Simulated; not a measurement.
YbZn₂: single-point calculation

The run: single-point calculation of YbZn₂ (Imma, 6 atoms in the cell). Method and program: DFT PBEsol, scalar-relativistic, plane waves, PAW, no spin polarisation.

The structure derives from an entry of the Crystallography Open Database. Figures and captions count atoms from 1; the log counts them from 0 in places.

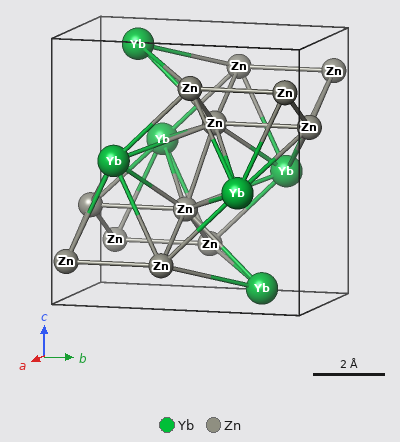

**Figure 1.** The structure (ball-and-stick view of the cell 2 times as large as that of the calculation, set on its symmetry axes, seen slightly off an axis). An atom can appear more than once, as a periodic image. Near neighbours in the periodic cell (some may lie outside the picture): Yb has 12 Zn at 3.14 to 3.34 Å; Zn has 6 Yb at 3.14 to 3.34 Å and 4 Zn at 2.64 to 2.81 Å.

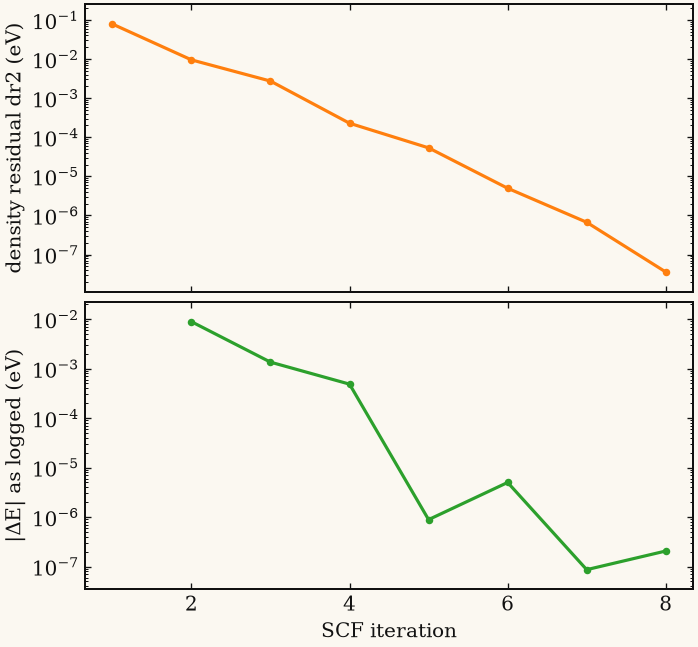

**Figure 2.** Convergence of the self-consistent field: density residual dr2 and size of the energy change against the SCF iteration. The residual falls at every step.

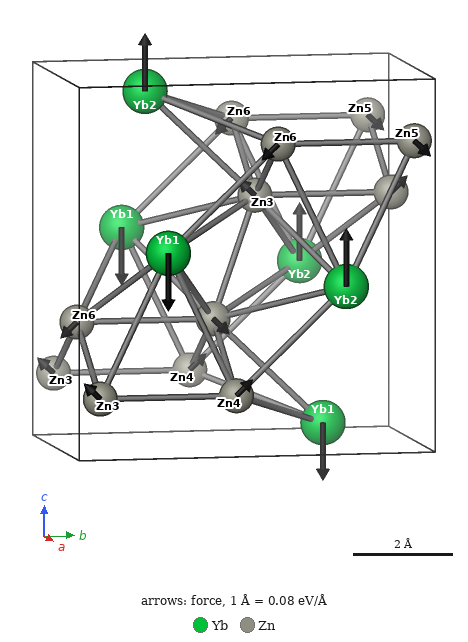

**Figure 3.** Forces on the atoms as black arrows (ball-and-stick view of the cell 2 times as large as that of the calculation, set on its symmetry axes, seen slightly off an axis; atoms are numbered from 1 in the order of the input). The largest act on Yb1, Yb2 (0.10 eV/Å); all 4 Zn atoms (0.04 eV/Å). The geometry is not a stationary point of this energy.

The input and output of the run follow.

**Input**
```yaml
crystal:
  lattice:
    - [-2.29409611, 3.6746674, 3.7970727]
    - [2.29409611, -3.6746674, 3.7970727]
    - [2.29409611, 3.6746674, -3.7970727]
  atoms:
    - { symbol: Yb, position: [0.8003, 0.5503, 0.25] }
    - { symbol: Yb, position: [0.1997, 0.4497, 0.75] }
    - { symbol: Zn, position: [0.2228, 0.1641, 0.0587] }
    - { symbol: Zn, position: [0.6054, 0.1641, 0.4413] }
    - { symbol: Zn, position: [0.7772, 0.8359, 0.9413] }
    - { symbol: Zn, position: [0.3946, 0.8359, 0.5587] }
basis:
  ecutwfc: 420
kpoints:
  mp_grid: { grid: [6, 6, 6] }
hamiltonian:
  xc: pbesol
scf:
  occupations: { method: gaussian, width: 0.1 }
output:
  forces: true
  stress: true
  eigenvalues: true
```

Launched with:
```bash
dft run input.yaml --threads 8 --pin off --max-ram 14336MiB --backend cpu --events-out ev --progress --plain --runs-dir out
```

**Output**
```
Engine: dft, x86_64-unknown-linux-gnu
Pseudopotentials: kind: paw
Pseudopotential: Yb, paw, valence charge 24, recommended cutoff 420 eV (normal), Yb.paw
Pseudopotential: Zn, paw, valence charge 12, recommended cutoff 420 eV (normal), Zn.paw
Functional definition: PBEsol
  exchange = pbesol_x
  correlation = pbesol_c
Crystal: 6 atoms, lattice volume = 128.038 Å³
Basis set: ecut = 420 eV, 2539 PW (Γ), exchange–correlation on 80×80×80 points (8 copies of the dense FFT grid, shifted against one another)
Bands: 58, of which v1, the nominal top of the filled ones, is band 48 counted from 1 (47 counted from 0)
Symmetry: 8 space group operations
Space group: Imma (ITA 74), of the structure as read, at distance tolerance 5.0e-5 Å
k-points: 46 of 216
Non-local potential: Yb, projectors of the file, l = 0: 3, l = 1: 2, l = 2: 2, l = 3: 3
Non-local potential: Zn, projectors of the file, l = 0: 2, l = 1: 2, l = 2: 3, l = 3: 1
PAW form: soft (Blöchl's): semilocal exchange-correlation on the pseudo side does not see the compensation charge
PAW frozen core: Yb, regenerated for the run's functional, and the local potential with it (the file was generated under x = pbe(κ = 0.804, μ = 0.2195149727645171), c = pbe(β = 0.06672455060314922))
PAW frozen core: Zn, regenerated for the run's functional, and the local potential with it (the file was generated under x = pbe(κ = 0.804, μ = 0.2195149727645171), c = pbe(β = 0.06672455060314922))
PAW one-centre angular grid: Yb, 590 points (default); XC on 64 Gauss nodes
PAW one-centre angular grid: Zn, 590 points (default); XC on 64 Gauss nodes
Initial density: superposition of atomic densities (neutral atoms: chi_scale 0, normalization atom), corrected by the library's trained network
Initial wavefunctions: pseudopotential atomic-orbital guess
Functional: x = pbesol(κ = 0.804, μ = 0.12345679012345678), c = pbesol(β = 0.046)
SCF iter   1: F=—  HF=-40478.395140 eV  |F-HF|=—  |Δ(HF+E_count)|=         —  Δρ=8.12e-3  dr2=7.86e-2  ethr=1.77e-3  ⟨swp⟩=6.3  Hψ=10262  notcnv=0  defer=3
preconditioner: auto → Kerker (q_TF=auto, 2.600 Å⁻¹)  [metal: Δε(μ)=0.004 eV  Ē_g=9.608 eV  σ=0.100 eV  W_gap=0.02  n_scr=36 (ndim 8)  ℏωp=31.5 eV  f_vac=0.000  D(μ)=5.42/eV (n_scr^D=46)]
SCF iter   2: F=—  HF=-40478.386271 eV  |F-HF|=—  |Δ(HF+E_count)|=   8.87e-3  Δρ=2.62e-3  dr2=9.52e-3  ethr=8.19e-5  ⟨swp⟩=2.2  Hψ=4884  notcnv=0  defer=12
SCF iter   3: F=—  HF=-40478.384926 eV  |F-HF|=—  |Δ(HF+E_count)|=   1.35e-3  Δρ=1.26e-3  dr2=2.73e-3  ethr=9.92e-6  ⟨swp⟩=2.3  Hψ=3815  notcnv=0  defer=12
SCF iter   4: F=—  HF=-40478.384441 eV  |F-HF|=—  |Δ(HF+E_count)|=   4.85e-4  Δρ=2.88e-4  dr2=2.28e-4  ethr=2.85e-6  ⟨swp⟩=2.6  Hψ=4277  notcnv=0  defer=12
SCF iter   5: F=—  HF=-40478.384440 eV  |F-HF|=—  |Δ(HF+E_count)|=   8.87e-7  Δρ=1.61e-4  dr2=5.35e-5  ethr=2.38e-7  ⟨swp⟩=2.3  Hψ=4697  notcnv=0  defer=12
SCF iter   6: F=—  HF=-40478.384435 eV  |F-HF|=—  |Δ(HF+E_count)|=   5.00e-6  Δρ=4.60e-5  dr2=4.96e-6  ethr=5.57e-8  ⟨swp⟩=2.8  Hψ=4703  notcnv=0  defer=12
SCF iter   7: F=—  HF=-40478.384435 eV  |F-HF|=—  |Δ(HF+E_count)|=   8.65e-8  Δρ=1.70e-5  dr2=6.69e-7  ethr=5.17e-9  ⟨swp⟩=2.0  Hψ=4630  notcnv=0  defer=12
SCF iter   8: F=-40478.384435 eV  HF=-40478.384435 eV  |F-HF|=6.57e-8  |Δ(HF+E_count)|=   2.06e-7  Δρ=6.90e-6  dr2=3.58e-8  ethr=1.04e-10  ⟨swp⟩=11.8  Hψ=16743  notcnv=0
SCF 1 converged in 8 iterations: F = -40478.384435 eV  dr2 = 3.58e-8
  greatest PAW one-centre occupation: 0.997 electrons in one spin orbital (limit 2), on the Yb atom at site 1 (counted from 0), in its partial waves of l = 0
SCF converged after 8 iterations
Free energy (F): -40478.384435 eV
Harris-Foulkes:  -40478.384435 eV  (|F-HF|=6.57e-8)
Internal energy: -40478.354345 eV  (E = F + TS)
E sigma→0 (E₀):  -40478.369390 eV
Entropy (-TS):   -0.030090 eV (-5.015 meV/atom)
Fermi energy:    10.722223 eV
--- Per-component energies (eV) ---
  E_band       = 210.798091
  E_kinetic    = 1234.636345
  E_local      = -18372.676264  (includes V_loc(G=0)·N_el)
  E_nonlocal   = 3542.993910
  E_hartree    = 7871.776278
  E_xc         = -869.817318
  E_vxc        = -619.032452  (∫ρ·V_xc dr)
  E_paw        = -21615.058332  (= ΣΔE_a)
  E_vpaw       = -1318.669997  (= ΣTr[D̂ρ^β])
  E_aug_tail   = -0.001406  (compensation charges beyond the density's cutoff)
  E_ewald      = -12275.655366
  E_core_change = 5.447808  (= ΣΔE_core)
  E_smearing   = -0.030090  (= −TS)
  E_closure    = 0.000000  (closes the sum)
  Σ components = -40478.384435   (vs F -40478.384435, Δ=0.00e0)
--- Forces (eV/Å), atoms counted from 1 ---
  atom   1  Yb     0.00000000     0.00000000    -0.09543104
  atom   2  Yb     0.00000000     0.00000000     0.09543104
  atom   3  Zn     0.00000000    -0.02777820     0.02658531
  atom   4  Zn     0.00000000     0.02777820     0.02658531
  atom   5  Zn     0.00000000     0.02777820    -0.02658531
  atom   6  Zn     0.00000000    -0.02777820    -0.02658531
  max |Σ_I F_I| component: 1.04e-17 eV/Å
--- Stress (GPa, compression-positive) ---
       -5.758356       0.000000       0.000000
        0.000000      -5.246917       0.000000
        0.000000       0.000000      -5.387200
  P = ⅓ Tr σ = -5.4642 GPa (-54.642 kbar)
--- Band table (eV; the first three rows and the last of 46) ---
  k-point 0: bands = ["-40.7320", "-40.7235", "-13.1276", "-13.1256", "-13.0544", "-13.0491", "-13.0290", "-12.9841", "2.7367", "3.4153", "3.4313", "3.4647", "3.4824", "3.5090", "3.5301", "3.5639", "3.6180", "3.7006", "3.7051", "3.7530", "3.7588", "3.7699", "3.7879", "3.8657", "3.9064", "3.9888", "4.0769", "4.1023", "4.1313", "6.8501", "8.2898", "9.5467", "9.5611", "10.2932", "10.3108", "10.3166", "10.3228", "10.3526", "10.3570", "10.3625", "10.3687", "10.3733", "10.3867", "10.3889", "10.3927", "10.4060", "10.4081", "10.4319", "10.6198", "11.3290", "12.2761", "12.6427", "13.3958", "14.1745", "14.3938", "15.0978", "15.8371", "16.0220"]
  k-point 1: bands = ["-40.7314", "-40.7241", "-13.1264", "-13.1173", "-13.0733", "-13.0370", "-13.0332", "-12.9930", "3.0157", "3.3788", "3.4256", "3.4455", "3.5204", "3.5225", "3.5269", "3.5327", "3.6015", "3.6751", "3.6975", "3.7203", "3.7544", "3.8554", "3.8581", "3.8950", "3.9092", "3.9618", "4.0700", "4.1178", "4.1581", "6.8674", "7.6951", "9.3489", "9.8857", "9.9790", "10.2991", "10.3222", "10.3261", "10.3420", "10.3510", "10.3604", "10.3623", "10.3770", "10.3794", "10.3861", "10.3898", "10.3953", "10.4621", "10.4899", "10.5866", "10.9911", "12.1810", "12.7757", "13.6001", "14.0114", "14.7260", "14.9071", "15.5391", "16.1070"]
  k-point 2: bands = ["-40.7297", "-40.7255", "-13.1234", "-13.1060", "-13.0831", "-13.0410", "-13.0320", "-13.0151", "3.3313", "3.3572", "3.4245", "3.4296", "3.4849", "3.5005", "3.5352", "3.5775", "3.6539", "3.6952", "3.7229", "3.7747", "3.7778", "3.8297", "3.9567", "3.9601", "3.9919", "4.0093", "4.1006", "4.2056", "4.2610", "6.7164", "7.0788", "8.4415", "9.3264", "9.9041", "10.2847", "10.3165", "10.3228", "10.3331", "10.3458", "10.3595", "10.3686", "10.3776", "10.3816", "10.3881", "10.3914", "10.3978", "10.4029", "10.4836", "10.8423", "10.9609", "11.9213", "12.4405", "13.4971", "14.8009", "15.1712", "15.5337", "16.1628", "16.1921"]
  k-point 45: bands = ["-40.7281", "-40.7274", "-13.1463", "-13.1431", "-13.0722", "-13.0397", "-13.0114", "-12.9690", "3.3431", "3.4102", "3.4106", "3.4239", "3.4937", "3.5319", "3.5795", "3.6104", "3.6109", "3.6353", "3.7407", "3.7663", "3.8165", "3.8228", "3.8598", "3.9294", "3.9662", "4.0438", "4.0783", "4.0992", "5.1628", "5.7280", "5.9025", "7.4682", "10.0312", "10.2843", "10.3090", "10.3181", "10.3383", "10.3459", "10.3477", "10.3561", "10.3749", "10.3772", "10.3778", "10.3893", "10.3903", "10.4136", "10.6424", "10.7497", "12.8353", "12.9646", "13.2575", "13.3847", "13.7916", "14.0849", "14.1634", "14.2893", "14.9874", "15.0520"]
```

**Summary**

```json
{"quantity": "outcome", "value": "converged"}
{"quantity": "space group (tolerance 0.01 Å)", "value": "Imma (74)"}
{"quantity": "electrons treated", "value": "96"}
{"quantity": "free energy", "value": "−40478.3844 eV"}
{"quantity": "Fermi energy", "value": "10.722 eV"}
{"quantity": "gap on the k-point mesh", "value": "none (metallic)"}
{"quantity": "pressure", "value": "−5.46 GPa"}
{"quantity": "largest force (length of the vector)", "value": "0.095 eV/Å"}
{"quantity": "hardware", "value": "8 threads of Intel Xeon (Sapphire Rapids), 32 GiB of memory available, shared host"}
{"quantity": "wall time", "value": "2.2 s (CPU time 15 s)"}
{"quantity": "peak memory", "value": "0.86 GiB"}
```

**Remarks**

The cell is under a tension of 5.5 GPa at this level, so it is not at its equilibrium volume.
